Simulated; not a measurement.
## Run report: Si$_{15}$Se, single-point calculation

The run: single-point calculation of Si$_{15}$Se (defect cell, 16 atoms in the cell). Method and program: DFT, PBE, plane waves, PAW, no spin polarisation.

The structure derives from a Materials Project entry. Figures and captions count atoms from 1; the log counts them from 0 in places.

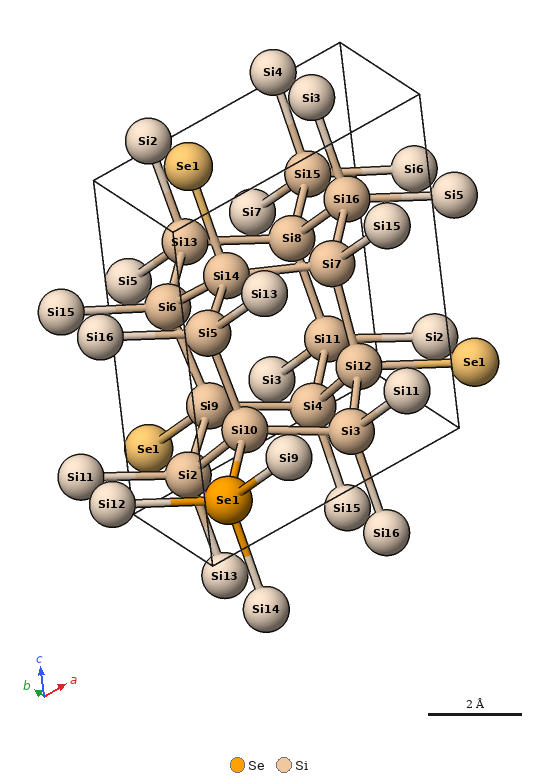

**Figure 1.** The structure (ball-and-stick view of the cell of the calculation, seen slightly off an axis; neighbours outside the cell are drawn fainter; atoms are numbered from 1 in the order of the input).

## The input
```yaml
crystal:
  lattice:
    - [0.0, 5.4700937543, -5.4700937543]
    - [5.4700937543, 5.4700937543, 0.0]
    - [5.4700937543, 0.0, -5.4700937543]
  atoms:
    - { symbol: Se, position: [0.123560199, 0.1251873214, 0.1266565596] }
    - { symbol: Si, position: [0.122340482, 0.6248507832, 0.1257958746] }
    - { symbol: Si, position: [0.6230836221, 0.1242657053, 0.1264912837] }
    - { symbol: Si, position: [0.6291058636, 0.6300728842, 0.1211161649] }
    - { symbol: Si, position: [0.1210508931, 0.1223369586, 0.6286408382] }
    - { symbol: Si, position: [0.1208434324, 0.6265536236, 0.6295408607] }
    - { symbol: Si, position: [0.6245221462, 0.1229843065, 0.6285411833] }
    - { symbol: Si, position: [0.6237608686, 0.6256608731, 0.6265659187] }
    - { symbol: Si, position: [0.2613012702, 0.7205818943, 0.260318048] }
    - { symbol: Si, position: [0.2558931045, 0.2575738203, 0.262904791] }
    - { symbol: Si, position: [0.7488058461, 0.750862279, 0.2540044177] }
    - { symbol: Si, position: [0.7199296701, 0.2627604524, 0.2597788126] }
    - { symbol: Si, position: [0.2506474866, 0.7488382471, 0.7516904828] }
    - { symbol: Si, position: [0.2562786149, 0.258342613, 0.7241129618] }
    - { symbol: Si, position: [0.7482209799, 0.7504603462, 0.748763831] }
    - { symbol: Si, position: [0.7469509644, 0.2519541244, 0.7519025881] }
  host:
    lattice:
      - [0.0, 2.7350468771, 2.7350468771]
      - [2.7350468771, 0.0, 2.7350468771]
      - [2.7350468771, 2.7350468771, 0.0]
    atoms:
      - { symbol: Si, position: [0.75, 0.75, 0.75] }
      - { symbol: Si, position: [0.5, 0.5, 0.5] }
basis:
  ecutwfc: 420
  xc_grid: 2
kpoints:
  mp_grid: { grid: [2, 2, 2], shift: [0.0, 0.0, 0.0] }
hamiltonian:
  xc: pbe
scf:
  occupations: { method: gaussian, width: 0.01 }
  mixing: { preconditioner: kerker }
output:
  forces: true
  eigenvalues: true
```

Launched with:
```bash
dft run input.yaml --threads 4 --pin off --max-ram 8192MiB --backend cpu --events-out ev --progress --plain --runs-dir out
```

## Output
```
Engine: dft, x86_64-unknown-linux-gnu
Pseudopotentials: kind: paw
Pseudopotential: Se, paw, valence charge 16, recommended cutoff 420 eV (normal), Se.paw
Pseudopotential: Si, paw, valence charge 4, recommended cutoff 420 eV (normal), Si.paw
Functional definition: PBE
  parameter kappa = 0.804
  parameter beta = 0.06672455060314922
  exchange = pbe_x(kappa = kappa, mu = beta*pi^2/3)
  correlation = pbe_c(beta = beta)
Crystal: 16 atoms, lattice volume = 327.351 Å³
Basis set: ecut = 420 eV, 6375 PW (Γ), exchange–correlation on 108×108×108 points (8 copies of the dense FFT grid, shifted against one another)
Bands: 54, of which v1, the nominal top of the filled ones, is band 38 counted from 1 (37 counted from 0)
Symmetry: 1 space group operations
Space group: P1 (ITA 1), of the structure as read, at distance tolerance 6.9e-5 Å
k-points: 8
Non-local potential: Se, projectors of the file, l = 0: 2, l = 1: 2, l = 2: 3, l = 3: 1
Non-local potential: Si, projectors of the file, l = 0: 2, l = 1: 2, l = 2: 2
PAW form: soft (Blöchl's): semilocal exchange-correlation on the pseudo side does not see the compensation charge
PAW one-centre angular grid: Se, 590 points (default); XC on 64 Gauss nodes
PAW one-centre angular grid: Si, 110 points (default); XC on 64 Gauss nodes
Initial density: superposition of atomic densities (neutral atoms: chi_scale 0, normalization atom), corrected by the library's trained network
Initial wavefunctions: pseudopotential atomic-orbital guess
Functional: x = pbe(κ = 0.804, μ = 0.2195149727645171), c = pbe(β = 0.06672455060314922)
SCF iter   1: F=—  HF=-15004.267587 eV  |F-HF|=—  |Δ(HF+E_count)|=         —  Δρ=4.59e-3  dr2=2.93e-1  ethr=1.77e-3  ⟨swp⟩=8.0  Hψ=2218  notcnv=0  defer=22
SCF iter   2: F=—  HF=-15004.227461 eV  |F-HF|=—  |Δ(HF+E_count)|=   4.01e-2  Δρ=2.25e-3  dr2=7.36e-2  ethr=3.85e-4  ⟨swp⟩=1.5  Hψ=512  notcnv=0  defer=51
SCF iter   3: F=—  HF=-15004.215961 eV  |F-HF|=—  |Δ(HF+E_count)|=   1.15e-2  Δρ=1.15e-3  dr2=8.48e-3  ethr=9.69e-5  ⟨swp⟩=2.5  Hψ=724  notcnv=0  defer=14
automatic band count: iteration 3 solves 47 bands in place of 54: the levels show a gap, and the empty bands left out lie too high to hold charge; the band table lists the bands solved (type scf.n_extra_bands for more)
SCF iter   4: F=—  HF=-15004.214909 eV  |F-HF|=—  |Δ(HF+E_count)|=   1.05e-3  Δρ=5.74e-4  dr2=2.84e-3  ethr=1.12e-5  ⟨swp⟩=2.4  Hψ=729  notcnv=0  defer=14
SCF iter   5: F=—  HF=-15004.214964 eV  |F-HF|=—  |Δ(HF+E_count)|=   5.53e-5  Δρ=2.24e-4  dr2=4.36e-4  ethr=3.73e-6  ⟨swp⟩=2.8  Hψ=686  notcnv=0  defer=14
SCF iter   6: F=—  HF=-15004.215012 eV  |F-HF|=—  |Δ(HF+E_count)|=   4.78e-5  Δρ=1.43e-4  dr2=2.00e-4  ethr=5.73e-7  ⟨swp⟩=4.8  Hψ=1099  notcnv=0  defer=70
automatic band count: iteration 6 solves 54 bands in place of 47: the levels no longer show a gap clear of their residuals, so the SCF keeps every band
SCF iter   7: F=—  HF=-15004.215030 eV  |F-HF|=—  |Δ(HF+E_count)|=   1.82e-5  Δρ=5.71e-5  dr2=3.20e-5  ethr=2.63e-7  ⟨swp⟩=1.1  Hψ=506  notcnv=0  defer=70
SCF iter   8: F=—  HF=-15004.214946 eV  |F-HF|=—  |Δ(HF+E_count)|=   8.44e-5  Δρ=1.71e-5  dr2=3.34e-6  ethr=4.21e-8  ⟨swp⟩=2.1  Hψ=546  notcnv=0  defer=70
SCF iter   9: F=-15004.214946 eV  HF=-15004.214946 eV  |F-HF|=6.34e-9  |Δ(HF+E_count)|=   1.27e-7  Δρ=2.63e-6  dr2=5.60e-8  ethr=1.32e-10  ⟨swp⟩=18.2  Hψ=3290  notcnv=0
SCF 1 converged in 9 iterations: F = -15004.214946 eV  dr2 = 5.60e-8
  greatest PAW one-centre occupation: 1.000 electrons in one spin orbital (limit 2), on the Se atom at site 0 (counted from 0), in its partial waves of l = 2
```

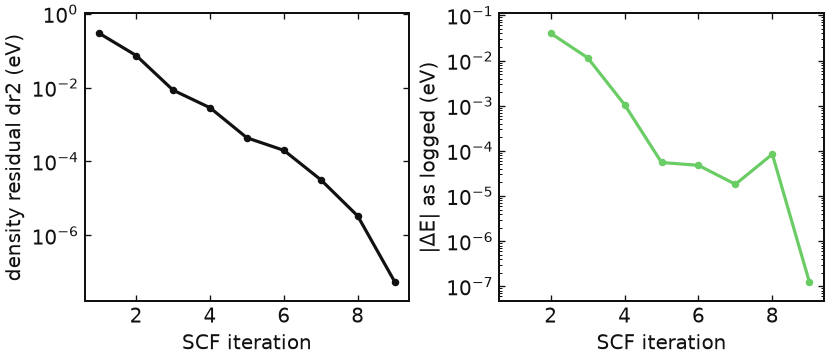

**Figure 2.** Convergence of the self-consistent field: density residual dr2 and size of the energy change against the SCF iteration. The residual falls at every step.

```
SCF converged after 9 iterations
Free energy (F): -15004.214946 eV
Harris-Foulkes:  -15004.214946 eV  (|F-HF|=6.34e-9)
Internal energy: -15004.213348 eV  (E = F + TS)
E sigma→0 (E₀):  -15004.214147 eV
Entropy (-TS):   -0.001598 eV (-0.100 meV/atom)
Fermi energy:    7.037081 eV
--- Per-component energies (eV) ---
  E_band       = -342.469879
  E_kinetic    = 725.152455
  E_local      = -3747.106295  (includes V_loc(G=0)·N_el)
  E_nonlocal   = -207.409390
  E_hartree    = 1752.145643
  E_xc         = -931.428980
  E_vxc        = -798.639669  (∫ρ·V_xc dr)
  E_paw        = -9603.256398  (= ΣΔE_a)
  E_vpaw       = 181.238358  (= ΣTr[D̂ρ^β])
  E_aug_tail   = -0.000535  (compensation charges beyond the density's cutoff)
  E_ewald      = -2992.309848
  E_smearing   = -0.001598  (= −TS)
  E_closure    = -0.000000  (closes the sum)
  Σ components = -15004.214946   (vs F -15004.214946, Δ=0.00e0)
--- Forces (eV/Å), atoms counted from 1 ---
  atom   1  Se     0.00228023     0.00539928    -0.00269541
  atom   2  Si     0.00924234     0.00730654    -0.00298852
  atom   3  Si    -0.00705602     0.00677572    -0.00149938
  atom   4  Si     0.00786467    -0.00827569     0.00028552
  atom   5  Si     0.00935509    -0.00882437    -0.00204161
  atom   6  Si    -0.01249422     0.00680320     0.00071278
  atom   7  Si     0.00683957     0.00672513     0.00331398
  atom   8  Si    -0.00715451    -0.00523663     0.00027799
  atom   9  Si    -0.00183855    -0.00893637    -0.00287370
  atom  10  Si    -0.00983830    -0.00058362     0.01221327
  atom  11  Si    -0.00315034     0.00109546     0.00140199
  atom  12  Si     0.00087575    -0.00564468    -0.00043087
  atom  13  Si     0.00110776    -0.00365587     0.00245316
  atom  14  Si     0.00464718     0.00668005    -0.00412361
  atom  15  Si     0.00130572     0.00216396    -0.00326123
  atom  16  Si    -0.00201765    -0.00185341    -0.00068195
  max |Σ_I F_I| component: 6.24e-5 eV/Å
--- Band table (eV; the first three rows and the last of 8) ---
  k-point 0: bands = ["-41.8741", "-41.8725", "-41.8609", "-41.8570", "-41.8515", "-7.6187", "-5.1259", "-3.3441", "-3.3242", "-3.2977", "-2.5921", "-1.5768", "-1.5418", "-1.5156", "-1.5148", "-1.5039", "-0.9014", "-0.6505", "-0.6465", "-0.6382", "2.8648", "2.8892", "2.9010", "3.5040", "3.5113", "3.5265", "4.5335", "4.5629", "4.5820", "4.8691", "4.8826", "5.1216", "5.1386", "5.1505", "5.3991", "6.0049", "6.0093", "6.0147", "7.0148", "7.0324", "7.0747", "7.2604", "7.2646", "7.2714", "7.7715", "7.7784", "7.7839", "8.6066", "8.6248", "8.6270", "9.0301", "9.2894", "9.3116", "9.3160"]
  k-point 1: bands = ["-41.8741", "-41.8725", "-41.8609", "-41.8570", "-41.8515", "-7.5724", "-4.8194", "-4.2970", "-3.0081", "-2.9666", "-2.9620", "-2.8930", "-2.8577", "-1.0944", "-0.1445", "-0.1383", "-0.1287", "-0.0895", "-0.0700", "1.7219", "2.1280", "2.4223", "2.5951", "2.6200", "2.7388", "2.7702", "2.7946", "3.4835", "3.5066", "4.0357", "4.0679", "4.1216", "4.1814", "5.1535", "5.1591", "5.4798", "5.4911", "6.5274", "7.6355", "7.8132", "7.8191", "7.9579", "7.9854", "8.0085", "8.1655", "9.3345", "9.3451", "9.6367", "9.7726", "9.7794", "10.5629", "10.6744", "10.7062", "10.8293"]
  k-point 2: bands = ["-41.8741", "-41.8725", "-41.8609", "-41.8570", "-41.8515", "-7.5727", "-4.8162", "-4.2944", "-3.0046", "-2.9861", "-2.9452", "-2.8908", "-2.8777", "-1.0728", "-0.1642", "-0.1332", "-0.1295", "-0.0873", "-0.0689", "1.7435", "2.1299", "2.4121", "2.5945", "2.6129", "2.7581", "2.7702", "2.7789", "3.4743", "3.5030", "4.0550", "4.0653", "4.1146", "4.1655", "5.1587", "5.1610", "5.4815", "5.4916", "6.5292", "7.6205", "7.8113", "7.8358", "7.9742", "7.9835", "8.0000", "8.1646", "9.3418", "9.3470", "9.6152", "9.7637", "9.7811", "10.5623", "10.6814", "10.7020", "10.8314"]
  k-point 7: bands = ["-41.8741", "-41.8725", "-41.8609", "-41.8570", "-41.8515", "-7.5721", "-4.8225", "-4.2990", "-2.9930", "-2.9778", "-2.9649", "-2.8797", "-2.8573", "-1.1141", "-0.1423", "-0.1316", "-0.1253", "-0.0897", "-0.0705", "1.7023", "2.1298", "2.4328", "2.6035", "2.6166", "2.7213", "2.7809", "2.7965", "3.4947", "3.5041", "4.0329", "4.0568", "4.1268", "4.1959", "5.1516", "5.1559", "5.4801", "5.4901", "6.5268", "7.6454", "7.8057", "7.8141", "7.9583", "7.9879", "7.9997", "8.1649", "9.3323", "9.3410", "9.6524", "9.7742", "9.7841", "10.5658", "10.6760", "10.7028", "10.8294"]
```

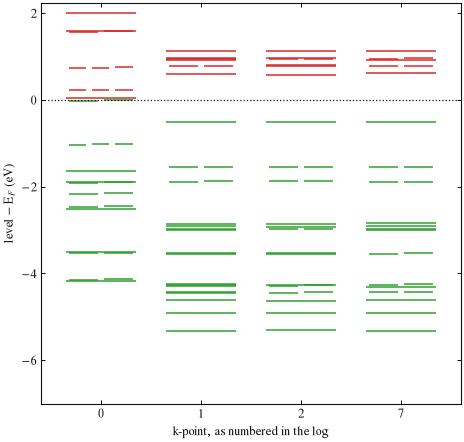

**Figure 3.** Kohn–Sham levels near the Fermi level (dotted) at the few k-points that the log prints; levels within 0.02 eV of each other stand side by side. The system is metallic on the full mesh.

## Key numbers

```tsv
quantity	value
outcome	converged
electrons treated	76
free energy	−15004.2149 eV
Fermi energy	7.037 eV
gap on the k-point mesh	none (metallic)
largest force (length of the vector)	0.016 eV/Å
hardware	4 threads of Intel Xeon @ 2.10GHz (Emerald Rapids), 189 GiB of memory available, shared host
wall time	7.2 s (CPU time 16 s)
peak memory	0.85 GiB
```

## Notes

Settings chosen away from the usual ones: scf.mixing.preconditioner set to kerker. The k-point mesh is coarse for a cell of this size, so the results may not be converged.
